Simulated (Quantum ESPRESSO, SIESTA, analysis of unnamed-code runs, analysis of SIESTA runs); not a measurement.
# GaN (P6_3mc):Be_Ga, a ladder of methods on one cell (SIESTA), part 3 of 3

Question: at which Fermi levels does Be_Ga in GaN (P6_3mc) change its charge, and how much of the answer depends on the k-points? The model is a cell of 72 host atoms with 1 Ga taken out and 1 Be put in.

SIESTA 5.4.2; SIESTA numerical-orbital DFT, PBEsol, DZP basis, PseudoDojo 0.4.1 potentials converted to PSML; charged supercells in a uniform background, point-charge correction with alignment at far sites.

So far. Step 2 (Band edges): The gap at this level is 1.79 eV. Step 3 (Relaxing each charge state): Against the host's sites the lattice moves most at charge 0 (0.14 Å); the smallest move among the states is 0.14 Å.

## Step 4: Corrections and levels

A charged cell interacts with its images and the background. The point-charge term, screened by the static dielectric constant, takes that out, and the potential far from the defect is aligned with the host's. Chemical potentials: Be (hcp), Ga (alpha-Ga (Cmce)) and N (N2 molecule), run alike.

By state, in eV; the first energy still holds the atoms taken out or put in:

| charge | moment (μB) | energy over the host, electrons at the valence top | point-charge term | potential shift at far sites | its spread | correction |
| --- | --- | --- | --- | --- | --- | --- |
| −1 | 0 | 1700.55 | 0.206 | -0.036 | 0.055 | 0.243 |
| 0 | 1 | 1700.91 | 0.000 | - | - | 0.000 |

Potentials at atomic sites for charge −1, some of the atoms; distances and the model charge refer to the site on which the defect was built:

| atom | distance from that site (Å) | potential less the host's (eV) | point-charge model (eV) |
| --- | --- | --- | --- |
| N11 | 1.819 | 0.709 | 0.340 |
| Ga33 | 3.133 | -0.006 | 0.057 |
| Ga42 | 3.155 | 0.037 | 0.055 |
| N67 | 3.756 | -0.041 | 0.003 |
| Ga69 | 4.517 | -0.150 | -0.049 |
| N44 | 4.551 | -0.045 | -0.053 |
| N27 | 4.929 | 0.089 | -0.029 |
| Ga61 | 5.536 | -0.127 | -0.066 |
| N23 | 5.883 | -0.139 | -0.092 |
| Ga14 | 6.114 | -0.160 | -0.088 |
| Ga54 | 7.612 | -0.190 | -0.106 |

Over the charge states the far sites scatter by a standard deviation of up to 0.06 eV about the model once its mean shift is taken off, which is the uncertainty of the alignment.

Limit set by the element alone; other compounds of these elements are not counted. Chemical potentials from the elements' reference states: Ga 0.00 eV, N -1.62 eV, Be 0.00 eV. Formation energies (Ga-rich), with the Fermi level at the valence top and at the conduction bottom (gap 1.79 eV):

| charge | at valence top (eV) | at conduction bottom (eV) | correction included (eV) |
| --- | --- | --- | --- |
| 0 | 1.28 | 1.28 | 0.00 |
| −1 | 1.16 | -0.64 | 0.24 |

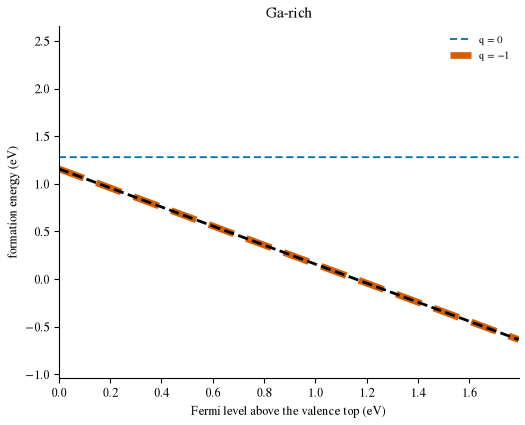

Formation energy against Fermi level; the thick line follows the lowest charge state.

Limit set by the element alone; other compounds of these elements are not counted. Chemical potentials from the elements' reference states: N 0.00 eV, Ga -1.62 eV, Be 0.00 eV. Formation energies (N-rich), with the Fermi level at the valence top and at the conduction bottom (gap 1.79 eV):

| charge | at valence top (eV) | at conduction bottom (eV) | correction included (eV) |
| --- | --- | --- | --- |
| 0 | -0.34 | -0.34 | 0.00 |
| −1 | -0.47 | -2.26 | 0.24 |

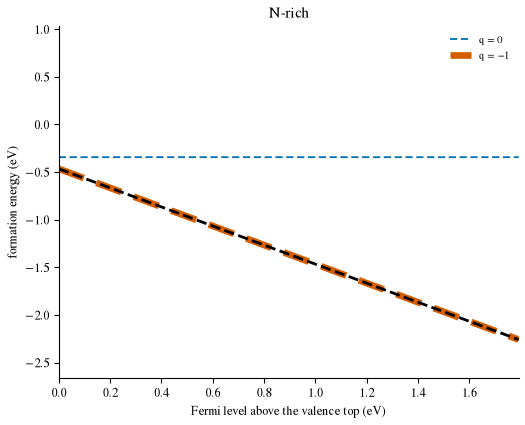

Formation energy against Fermi level; the thick line follows the lowest charge state.

So at this level: (0/−1) at -0.12 eV (-0.36 without the correction), in a gap of 1.79 eV. (0/−1) lies outside the gap, so the charge beyond is not the lowest at any Fermi level in the gap, within the error of the correction. At charge 0, 51 % of the majority spin lies within 4 Å of the centre, against 39 % for an even spread, which points to a carrier spread as in a band; the levels next to it are then no levels of a bound state.

## Step 5: SIESTA, PBEsol, DZP, 2×2×2

The k-points change from one point at (¼, ¼, ¼) to 2×2×2 shifted by half a step on the same structures. A defect state disperses through its periodic images, and a carrier in a host band fills it differently at other k-points; both move the energies of the states that hold these electrons.

The input, defect.fdf:

```
SystemName                      BeGa35N36
SystemLabel                     defect
NumberOfSpecies                 3
NumberOfAtoms                   72
%block ChemicalSpeciesLabel
  1   31 Ga
  2    7 N
  3    4 Be
%endblock ChemicalSpeciesLabel
LatticeConstant                 1.0 Ang
%block LatticeVectors
     9.608457000    -0.001719000     0.000000000
    -4.805718000     8.320308000     0.000000000
     0.000000000     0.000000000    10.426414000
%endblock LatticeVectors
AtomicCoordinatesFormat         Fractional
%block AtomicCoordinatesAndAtomicSpecies
     0.222908203     0.112096232     0.249883037  1
     0.116309440     0.229296071     0.498704636  1
[... 6 atom lines left out ...]
     0.226256620     0.446817105     0.255177571  1
[... 1 atom line left out ...]
     0.237804496     0.453733298     0.442484156  2
[... 22 atom lines left out ...]
     0.444874286     0.555701032     0.500441667  3
     0.548485641     0.452358356     0.442448573  2
[... 4 atom lines left out ...]
     0.444841717     0.555120277     0.675325860  2
[... 2 atom lines left out ...]
     0.547311429     0.762732921     0.442074811  2
[... 28 atom lines left out ...]
     0.777917157     0.888417621     0.687608319  2
%endblock AtomicCoordinatesAndAtomicSpecies
%block kgrid.MonkhorstPack
    2   0   0  0.50
    0   2   0  0.50
    0   0   2  0.50
%endblock kgrid.MonkhorstPack
XC.Functional                   GGA
XC.Authors                      PBEsol
PAO.BasisSize                   DZP
PAO.EnergyShift                 0.005 Ry
Mesh.Cutoff                     300 Ry
%block PAO.PolarizationScheme
  Be non-perturbative
%endblock PAO.PolarizationScheme
NetCharge                       -1.0
OccupationFunction              FD
ElectronicTemperature           0.01 eV
MaxSCFIterations                150
SCF.MustConverge                true
SCF.Mixer.Method                Pulay
SCF.Mixer.Weight                0.2
SCF.Mixer.History               10
SCF.DM.Tolerance                1.0e-4
SCF.H.Tolerance                 1.0e-3 eV
WriteForces                     true
Charge.Mulliken                 end
SaveRho                         true
SaveElectrostaticPotential      true
Charge.Hirshfeld                end
Charge.Voronoi                  end
```

The run is started by

```console
OMP_NUM_THREADS=1 siesta defect.fdf > defect.out
```

Log:

```text
Version         : 5.4.2

                           ***********************
                           *  WELCOME TO SIESTA  *
                           ***********************

[...]
reinit: Reading from file defect.fdf

reinit: -----------------------------------------------------------------------
reinit: System Name: BeGa35N36
reinit: -----------------------------------------------------------------------
reinit: System Label: defect
reinit: -----------------------------------------------------------------------

initatom: Reading input for the pseudopotentials and atomic orbitals ----------
Species number:   1 Atomic number:   31 Label: Ga
Species number:   2 Atomic number:    7 Label: N
Species number:   3 Atomic number:    4 Label: Be

[... pseudopotential checks and orbital generation ...]

prinput: Basis input

PAO.BasisType split

%block ChemicalSpeciesLabel
    1   31 Ga                      # Species index, atomic number, species label
    2    7 N                       # Species index, atomic number, species label
    3    4 Be                      # Species index, atomic number, species label
%endblock ChemicalSpeciesLabel

%block PAO.Basis                 # Define Basis set
# WARNING: This information might be incomplete!
Ga                    4                    # Species label, number of l-shells
 n=4   0   2                         # n, l, Nzeta
   6.217      4.287
   1.000      1.000
 n=4   1   2                         # n, l, Nzeta
   8.738      6.186
[...]
n=3   2   1                         # n, l, Nzeta
   3.373
   1.000
[...]
8.738
[...]
N                     2                    # Species label, number of l-shells
[...]
(Free)E + p*V (eV/cell)   -83248.6788
Target enthalpy (eV/cell)   -83238.7929
[...]
siesta: Final energy (eV):
siesta:  Band Struct. =  -10894.487395
siesta:       Kinetic =   66864.031952
siesta:       Hartree =   21089.155627
siesta:         Exch. =  -21395.433921
siesta:         Corr. =   -1386.974259
siesta:   Exch.-corr. =  -22782.408180
siesta:  Ion-electron = -103714.947523
siesta:       Ion-ion =  -44694.624769
siesta:         Total =  -83238.792893
siesta:         Fermi =      -4.307591
[...]
siesta: Atomic forces (eV/Ang):
siesta:      1   -0.008258   -0.003187   -0.006264
siesta:      2    0.018937   -0.007064   -0.004524
siesta:      3   -0.001047   -0.026416   -0.021193
[...]
siesta:     71    0.001441    0.005168    0.004188
siesta:     72   -0.000458    0.018788    0.002764
siesta: ----------------------------------------
siesta:    Tot   -0.013366   -0.006552    0.003639
[...]
siesta: Stress tensor (static) (eV/Ang**3):
siesta:     0.011600    0.000177    0.000058
siesta:     0.000177    0.011813    0.000007
siesta:     0.000058    0.000007    0.012171
[...]
siesta: Cell volume =        833.456888 Ang**3
[...]
siesta: Pressure (static):
siesta:                Solid            Molecule  Units
siesta:          -0.00012919         -0.00013055  Ry/Bohr**3
siesta:          -0.01186133         -0.01198656  eV/Ang**3
siesta:         -19.00393964        -19.20458712  kBar
[...]
mulliken: Qtot =      640.000

Mulliken Atomic Populations:
Atom #   charge [q] valence [e]  Species
     1     0.949700   12.050300  Ga
     2     0.857476   12.142524  Ga
     3    -0.921496    5.921496  N
     4    -0.916636    5.916636  N
     5     0.951402   12.048598  Ga
[...]
7    -0.917824    5.917824  N
[...]
34     0.744503    3.255497  Be
[...]
69     0.952440   12.047560  Ga
    70     0.902739   12.097261  Ga
    71    -0.917729    5.917729  N
    72    -0.921878    5.921878  N
 Total    -1.000000

[...]
Job completed
```

On the kept structures the largest force at this level is 0.31 eV/Å, so they are not at rest here, and a relaxation would lower the states by unlike amounts.

At charge 0 filled and empty levels, counted over both spins and all k-points, touch or overlap: the last carrier shares a level or a band, or the held moment keeps an electron of one spin above an empty level of the other.

By state, in eV; the first energy still holds the atoms taken out or put in:

| charge | moment (μB) | energy over the host, electrons at the valence top | point-charge term | potential shift at far sites | its spread | correction |
| --- | --- | --- | --- | --- | --- | --- |
| −1 | 0 | 1700.55 | 0.206 | -0.037 | 0.055 | 0.243 |
| 0 | 1 | 1700.77 | 0.000 | - | - | 0.000 |

Against the first level the gap goes from 1.79 to 1.79 eV, and the level that moves most, (0/−1), from -0.12 to 0.01 eV. Both gaps come from the dense mesh of the unit cell, so this step does not test the gap. At charge 0, 48 % of the majority spin lies within 4 Å of the centre, against 39 % for an even spread, which points to a carrier spread as in a band; the levels next to it are then no levels of a bound state.

## Step 6: Side by side

Gap and levels in eV, each above its own valence top:

| level of method | gap | (0/−1) | runs |
| --- | --- | --- | --- |
| SIESTA, PBEsol, DZP, k = ¼ | 1.79 | -0.12 | relaxations |
| SIESTA, PBEsol, DZP, 2×2×2 | 1.79 | 0.01 | single points |

Values below zero or above the gap of their row lie outside the gap.

Formation energies in eV with the Fermi level at the valence top and the elements as references, each run at its own level:

| level of method | 0 | −1 |
| --- | --- | --- |
| SIESTA, PBEsol, DZP, k = ¼ | 1.28 | 1.16 |
| SIESTA, PBEsol, DZP, 2×2×2 | 1.14 | 1.16 |

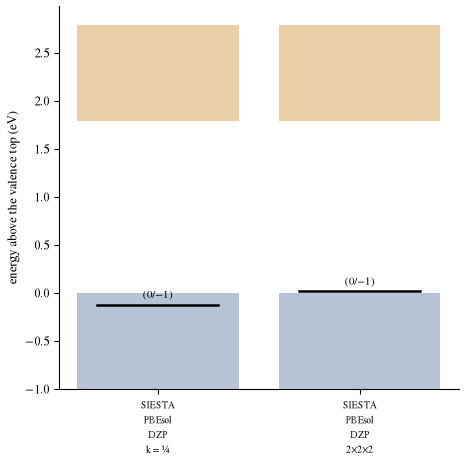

Transition levels between the valence band (below) and the conduction band (above), by level of method.

## Step 7: What came out

- gap of the host (SIESTA, PBEsol): 1.79 eV
- level (0/minus 1), SIESTA, PBEsol, DZP, k = ¼: -0.12 eV above the valence top, near a band edge before or after the correction
- level (0/minus 1), SIESTA, PBEsol, DZP, 2×2×2: 0.01 eV above the valence top, near a band edge before or after the correction

In words: At the level trusted most (SIESTA, PBEsol, DZP, 2×2×2) the charge changes at 0.01 eV (0/−1) above the valence top, in a gap of 1.79 eV. Without the point-charge correction (0/−1) would lie near a band edge or past it, so the depth rests on a correction that holds for a bound carrier alone. At charge 0, 48 % of the majority spin on the atoms lies within 4 Å of the centre, against 39 % for an even spread over the atoms of the kind that holds most of it, so that carrier is spread as in a band, and the levels next to it are no levels of a bound state. (0/−1) lies within 0.15 eV of a band edge, so whether the charge beyond is stable at all is within the error of the correction. (0/−1) reaches a band edge before or after the correction; the carrier may then sit in a band, where the point-charge correction doesn't apply and the value depends on how these k-points fill the band, which is not corrected here. Only the charges −1 and 0 were placed; others may be stable too. Compounds of Be with the host's elements are not counted; they lower the chemical potential of the dopant and raise these formation energies. What this leaves open: PBEsol makes the gap too small and tends to spread out bound carriers; where a gas molecule sets a chemical potential or the host's formation energy, its binding is uncorrected.

Comparison with the measured values:

| quantity | measured | PBEsol PseudoDojo, SIESTA |
| --- | --- | --- |
| band gap (direct gap) (eV) | 3.4 | 1.79 (-1.61 eV) |

Measured values from arxiv:1710.05670 (2017).

Verdict: The band gap is off by -1.61 eV: a clear miss. Local and semilocal functionals usually give gaps below the measured ones. Zero-point and thermal motion shift the measured gap.

[Logs are printed without paths, hosts, clocks, repeated set-up lines and the standing remarks that a program may print on its own settings, such as how far it seeks lower states.]

[Hosts, paths, dates, database ids (printed as entryN), source tags and the programs' standing remarks are cut or masked in the printed files.]

[For some hosts the program warned that the k-mesh of the response run may be too coarse for force constants and the static dielectric constant; such warnings are not shown here.]

[Charge tables in the logs are Mulliken or Hirshfeld populations, whose sizes and signs can differ; where basis functions stand at a vacancy, SIESTA counts their charge against the missing atom's valence.]

[In relaxation paths of CP2K, step 0 can be the structure after the first move, since the trajectory file begins there, and the last row can be the final structure solved once more.]

[This study's Quantum ESPRESSO runs used version 7.5.]
